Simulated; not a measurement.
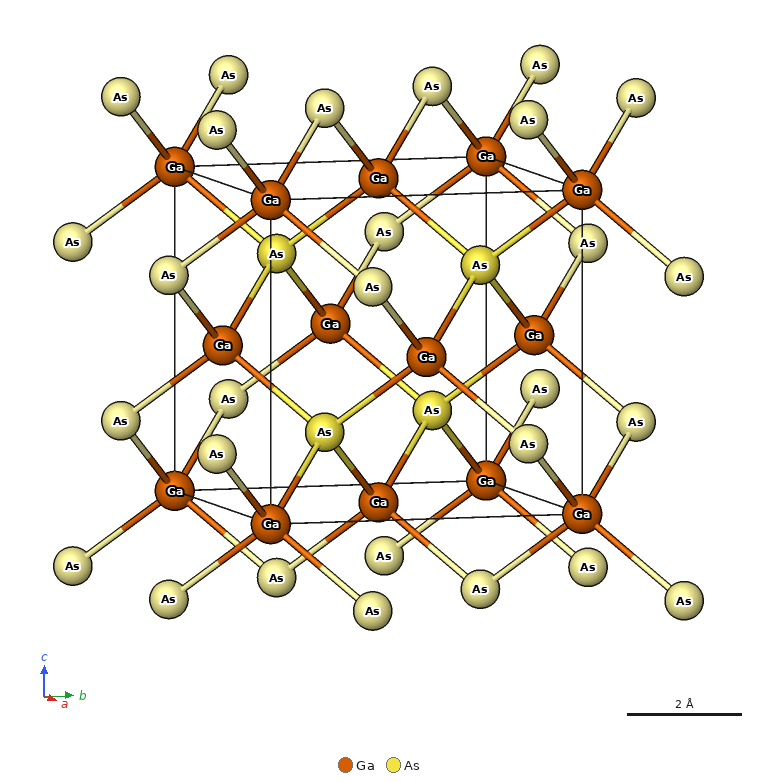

*The input geometry (ball-and-stick view of the cell 4 times as large as that of the calculation, set on its symmetry axes, seen slightly off an axis; neighbours outside the cell are drawn fainter).*

GaAs: single-point calculation

GaAs (2 atoms in the cell), computed with DFT, PBE, plane waves, PAW, no spin polarisation.

The structure derives from a Materials Project entry.

The program's output:
```
Warning: output.forces, output.stress, relax.cell or npt_langevin: where a Kohn–Sham band that disperses or a degenerate level is filled in part under the method tetrahedron, the forces or the stress that this run publishes need not agree with its energy (scf.occupations.method in the input reference, under Limitations); prefer a smearing scheme for the forces or the stress
Warning: basis.ecutwfc = 400.00737781602356 eV is below the records' recommended 420 eV, and the density's cutoff is lower with it unless basis.ecutrho_ratio is high enough to keep the records' density cutoff: compare with a run at a higher cutoff
Engine: dft, x86_64-unknown-linux-gnu
Pseudopotentials: kind: paw
Pseudopotential: Ga, paw, valence charge 13, recommended cutoff 420 eV (normal), Ga.paw
Pseudopotential: As, paw, valence charge 15, recommended cutoff 420 eV (normal), As.paw
Functional definition: PBE
  parameter kappa = 0.804
  parameter beta = 0.06672455060314922
  exchange = pbe_x(kappa = kappa, mu = beta*pi^2/3)
  correlation = pbe_c(beta = beta)
Crystal: 2 atoms, lattice volume = 47.426 Å³
Basis set: ecut = 400.00737781602356 eV, 869 PW (Γ), exchange–correlation on 54×54×54 points (8 copies of the dense FFT grid, shifted against one another)
Bands: 18, of which v1, the nominal top of the filled ones, is band 14 counted from 1 (13 counted from 0)
Symmetry: 24 space group operations
Space group: F-43m (ITA 216), of the structure as read, at distance tolerance 3.6e-5 Å
k-points: 72 of 1728 (time reversal used)
Non-local potential: Ga, projectors of the file, l = 0: 2, l = 1: 2, l = 2: 3, l = 3: 1
Non-local potential: As, projectors of the file, l = 0: 2, l = 1: 2, l = 2: 3, l = 3: 1
PAW form: soft (Blöchl's): semilocal exchange-correlation on the pseudo side does not see the compensation charge
PAW one-centre angular grid: Ga, 590 points (default); XC on 64 Gauss nodes
PAW one-centre angular grid: As, 590 points (default); XC on 64 Gauss nodes
Initial density: superposition of atomic densities (neutral atoms: chi_scale 0, normalization atom), corrected by the library's trained network
Initial wavefunctions: pseudopotential atomic-orbital guess
Functional: x = pbe(κ = 0.804, μ = 0.2195149727645171), c = pbe(β = 0.06672455060314922)
SCF iter   1: F=—  HF=-8639.860917 eV  |F-HF|=—  |Δ(HF+E_count)|=         —  Δρ=1.94e-3  dr2=3.13e-3  ethr=1.77e-3  ⟨swp⟩=6.0  Hψ=6037  notcnv=0
preconditioner: auto → none  [insulator: Δε(μ)=0.148 eV  Ē_g=15.261 eV  n_scr=14 (ndim 8)  ℏωp=22.9 eV  f_vac=0.103  ε∞_Penn≈3.2]
SCF iter   2: F=—  HF=-8639.859947 eV  |F-HF|=—  |Δ(HF+E_count)|=   9.70e-4  Δρ=9.07e-4  dr2=3.68e-4  ethr=1.12e-5  ⟨swp⟩=2.4  Hψ=2840  notcnv=0
SCF iter   3: F=—  HF=-8639.859881 eV  |F-HF|=—  |Δ(HF+E_count)|=   6.55e-5  Δρ=2.87e-4  dr2=4.87e-5  ethr=1.31e-6  ⟨swp⟩=2.3  Hψ=2264  notcnv=0
SCF iter   4: F=—  HF=-8639.859902 eV  |F-HF|=—  |Δ(HF+E_count)|=   2.03e-5  Δρ=1.21e-4  dr2=7.91e-6  ethr=1.74e-7  ⟨swp⟩=2.1  Hψ=2241  notcnv=0
SCF iter   5: F=—  HF=-8639.859910 eV  |F-HF|=—  |Δ(HF+E_count)|=   8.67e-6  Δρ=2.07e-5  dr2=2.01e-7  ethr=2.82e-8  ⟨swp⟩=2.7  Hψ=2268  notcnv=0
SCF iter   6: F=-8639.859911 eV  HF=-8639.859911 eV  |F-HF|=3.81e-9  |Δ(HF+E_count)|=   4.12e-7  Δρ=3.38e-6  dr2=5.47e-9  ethr=3.57e-10  ⟨swp⟩=4.1  Hψ=4623  notcnv=0
SCF 1 converged in 6 iterations: F = -8639.859911 eV  dr2 = 5.47e-9
  greatest PAW one-centre occupation: 0.999 electrons in one spin orbital (limit 2), on the As atom at site 1 (counted from 0), in its partial waves of l = 2
```

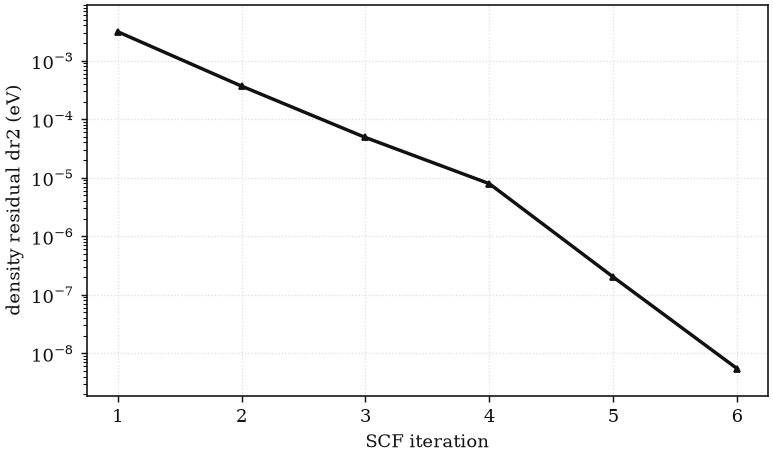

*Convergence of the self-consistent field: density residual dr2 against the SCF iteration.*

The residual falls at every step.

```
SCF converged after 6 iterations
Stability not checked: this state was not tested for a lower state beside it, because cold or Methfessel-Paxton smearing, or corrected tetrahedra, fill the levels in a way that the test cannot read (fill_not_monotonic; see scf.lower_state_search)
Free energy (F): -8639.859911 eV
Harris-Foulkes:  -8639.859911 eV  (|F-HF|=3.81e-9)
Internal energy: -8639.859911 eV  (E = F + TS)
E sigma→0 (E₀):  -8639.859911 eV
Fermi energy:    7.538250 eV
--- Per-component energies (eV) ---
  E_band       = -327.503105
  E_kinetic    = 218.192307
  E_local      = -3985.704114  (includes V_loc(G=0)·N_el)
  E_nonlocal   = -245.870808
  E_hartree    = 2001.095003
  E_xc         = -147.836314
  E_vxc        = -136.632321  (∫ρ·V_xc dr)
  E_paw        = -3824.324094  (= ΣΔE_a)
  E_vpaw       = -179.676474  (= ΣTr[D̂ρ^β])
  E_aug_tail   = 0.000093  (compensation charges beyond the density's cutoff)
  E_ewald      = -2655.411982
  E_smearing   = -0.000000  (= −TS)
  E_closure    = 0.000000  (closes the sum)
  Σ components = -8639.859911   (vs F -8639.859911, Δ=0.00e0)
--- Forces (eV/Å), atoms counted from 1 ---
  atom   1  Ga     0.00000000    -0.00000000     0.00000000
  atom   2  As    -0.00000000     0.00000000     0.00000000
  max |Σ_I F_I| component: 2.04e-16 eV/Å
--- Stress (GPa, compression-positive) ---
       -0.012254      -0.000000       0.000000
        0.000000      -0.012254       0.000000
       -0.000000       0.000000      -0.012254
  P = ⅓ Tr σ = -0.0123 GPa (-0.123 kbar)
--- Band table (eV; the first three rows and the last of 72) ---
  k-point 0: bands = ["-27.5480", "-27.5480", "-27.5480", "-27.5399", "-27.5399", "-7.1622", "-7.1622", "-7.1622", "-7.0944", "-7.0944", "-4.8516", "7.5382", "7.5382", "7.5382", "7.6967", "11.2641", "11.2641", "11.2641"]
  k-point 1: bands = ["-27.5480", "-27.5480", "-27.5480", "-27.5399", "-27.5399", "-7.1672", "-7.1608", "-7.1608", "-7.0945", "-7.0945", "-4.7755", "6.2566", "7.4337", "7.4337", "8.6468", "11.3893", "11.4219", "11.4219"]
  k-point 2: bands = ["-27.5480", "-27.5478", "-27.5478", "-27.5399", "-27.5399", "-7.1804", "-7.1571", "-7.1571", "-7.0946", "-7.0946", "-4.5539", "4.8378", "7.1858", "7.1858", "8.9754", "11.7796", "11.7796", "12.0776"]
  k-point 71: bands = ["-27.5478", "-27.5475", "-27.5466", "-27.5400", "-27.5394", "-7.2459", "-7.1356", "-7.1242", "-7.1033", "-7.0911", "-2.5127", "1.1157", "4.2306", "4.4220", "11.9340", "12.2363", "12.7987", "13.5659"]
```

The run was set up as follows.

The input:
```yaml
crystal:
  lattice:
    - [0.0, 2.8729623477, 2.8729623477]
    - [2.8729623477, 0.0, 2.8729623477]
    - [2.8729623477, 2.8729623477, 0.0]
  atoms:
    - { symbol: Ga, position: [0.0, 0.0, 0.0] }
    - { symbol: As, position: [0.25, 0.25, 0.25] }
basis:
  ecutwfc: "29.4 Ry"
kpoints:
  mp_grid: { grid: [12, 12, 12] }
hamiltonian:
  xc: pbe
scf:
  occupations: { method: tetrahedron }
output:
  forces: true
  eigenvalues: true
  stress: true
```

Launch command:
```bash
dft run input.yaml --threads 1 --pin off --max-ram 2560MiB --backend cpu --events-out ev --progress --plain --runs-dir out
```

Results in brief:

| quantity | value |
| --- | --- |
| outcome | converged |
| space group (tolerance 0.01 Å) | F-43m (216) |
| electrons treated | 28 |
| free energy | −8639.8599 eV |
| Fermi energy | 7.538 eV |
| gap on the k-point mesh | 0.16 eV |
| pressure | −0.01 GPa |
| largest force (length of the vector) | under 0.001 eV/Å |
| hardware | 1 thread of Intel Xeon @ 2.90GHz (Ice Lake), 192 GiB of memory available, shared host |
| wall time | 3.9 s |
| peak memory | 0.41 GiB |

Notes:

Settings chosen away from the usual ones: basis.ecutwfc set to 29.4 Ry (from 420); scf.occupations.width removed; scf.occupations.method set to tetrahedron (from gaussian); kpoints.mp_grid.grid set to [12, 12, 12] (from [10, 10, 10]). These settings are looser than, or depart from, a standard set-up, so the numbers are not reference values for this system. The program warns: the cutoff is below the recommended one.
